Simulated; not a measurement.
# Y₂CI₂: what Al Kα photoemission sees of the valence band

Y₂CI₂ (space group P3̄m1, No. 164); a = 3.878 Å and c = 11.069 Å. Calculated with the LDA functional (a plane-wave cutoff of 420 eV and 12 × 12 × 4 k-points). Each shell's density of states is weighted with its atomic cross section and broadened (Gaussian of 0.35 eV, Lorentzian of 0.2 eV growing by 0.08 eV per eV of depth).

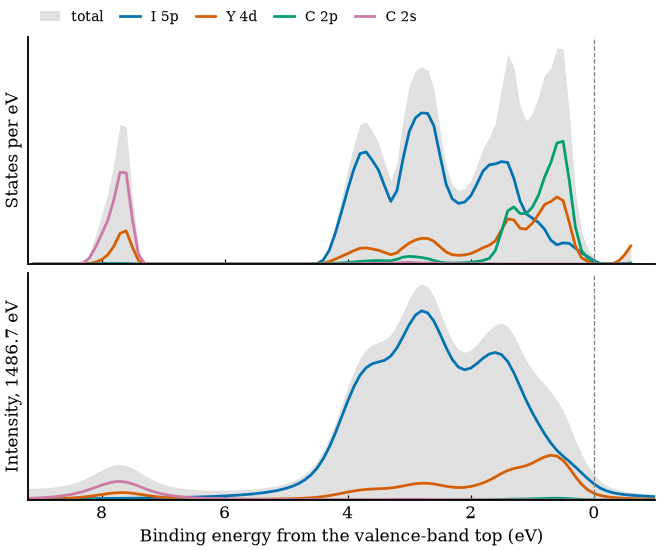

Of the filled states in the plot 52 % are I 5p, but they give 78 % of the intensity that these states yield at 1486.7 eV, since their cross section per electron is the larger one. In the plot the spectrum peaks at 1.5 eV (I 5p, 82 %), 2.8 eV (I 5p, 88 %) and 7.7 eV (C 2s, 53 %). Other strong lines lie outside the plot: I 5s at 12.4 eV and Y 4p at 21.7 eV.

The levels are Kohn–Sham ones, so measured peaks can lie elsewhere, and satellites and background are missing. The run has no spin–orbit coupling, which matters for I. The structure is taken as given: this run doesn't tell whether it is the form that the compound takes at room conditions.

Measured cost: 11 s on 8 threads of Arm Neoverse N1, shared host (SCF, fields at the nuclei and DOS, LDA, Y2CI2, 5 atoms, k-mesh 12×12×4, cutoff 420 eV, dense mesh 12×12×4).
